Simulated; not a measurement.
# Formation energy of Bi_Ge in Ge₃N₄

Bi on a Ge site (Bi_Ge) in Ge₃N₄ (P6₃/m), in a supercell of 56 atoms. The energies are PBEsol results of an electronic-structure code. Formation energies are given with chemical potentials of the pure elements. For Ge that is the Ge-rich limit. Other conditions shift all charge states alike, by an amount that depends on the compounds of Bi too. The solid line is the lowest formation energy, dotted lines continue each charge state, and the slope is the charge.

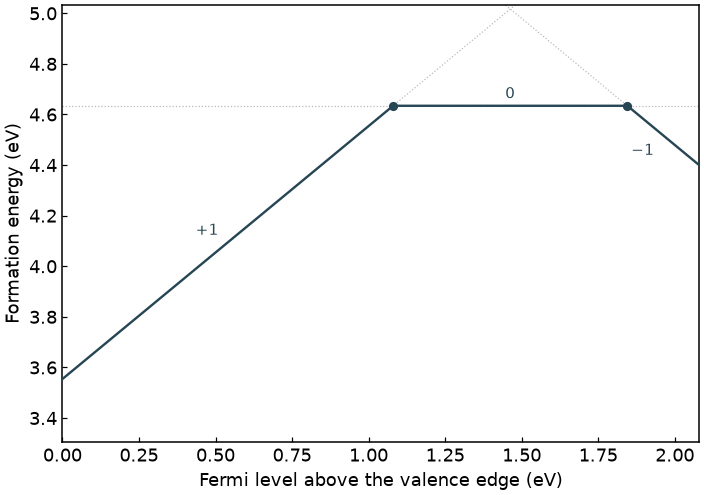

From the valence edge to the conduction edge the lowest charge state goes +1 → 0 → −1. The transition levels are ε(+1/0) = 1.08 eV and ε(0/−1) = 1.84 eV, counted from the valence edge.

Charge states from +1 to −1 were run. The corrections for finite cell size reach 0.47 eV. PBEsol gives a gap of 2.08 eV, probably less than the measured one, and it can misplace deep levels by several tenths of an eV. Bi is taken from the pure element. If one of its compounds is more stable under these conditions, the defect costs more, by the same amount in every charge state. Whether Ge₃N₄ takes this structure at room conditions isn't tested here.

Unless a measurement is named, the values are calculated.

Measured cost of this study's runs, whether or not they are used above, all on 4 threads of Arm Neoverse V2, shared host:

| run | level | formula | atoms | charge | k-mesh | cutoff | runs | wall time |
| --- | --- | --- | --- | --- | --- | --- | --- | --- |
| relaxation of atoms | PBEsol | Ge23BiN32 | 56 | -1 | 1×1×1 | 420 eV | 1 | 89 s |
| relaxation of atoms | PBEsol, spin-polarised | Ge23BiN32 | 56 | 0 | 1×1×1 | 420 eV | 1 | 2.4 min |
| relaxation of atoms | PBEsol | Ge23BiN32 | 56 | +1 | 1×1×1 | 420 eV | 1 | 67 s |
| relaxation of atoms | PBEsol, spin-polarised | Ge23BiN32 | 56 | +1 | 1×1×1 | 420 eV | 1 | 4.4 min |
| relaxation of atoms | PBEsol | Ge3N4 | 28 | 0 | 1×1×2 | 420 eV | 1 | 10 s |
| SCF and bands | PBEsol | Ge3N4 | 14 | 0 | 4×4×9 | 420 eV | 2 | 87 to 90 s each |
| SCF, from a saved state | PBEsol | Ge23BiN32 | 56 | -1 | 2×2×2 | 420 eV | 1 | 69 s |
| SCF, from a saved state | PBEsol, spin-polarised | Ge23BiN32 | 56 | 0 | 2×2×2 | 420 eV | 3 | 2.3 to 2.7 min each |
| SCF and fields at the nuclei, from a saved state | PBEsol, spin-polarised | Ge23BiN32 | 56 | 0 | 2×2×2 | 420 eV | 1 | 2.4 min |
| SCF, from a saved state | PBEsol | Ge23BiN32 | 56 | +1 | 2×2×2 | 420 eV | 1 | 66 s |
| SCF and fields at the nuclei, from a saved state | PBEsol, spin-polarised | Ge23BiN32 | 56 | +1 | 2×2×2 | 420 eV | 1 | 2.6 min |
| SCF | PBEsol | Ge3N4 | 28 | 0 | 2×2×4 | 420 eV | 1 | 18 s |
| place-levels (post-processing) | PBEsol | Ge23BiN32 | 56 | 0 | – | – | 1 | 0.41 s |

Each time is that of one step. Some steps read the files of earlier runs, which need not all be listed here.
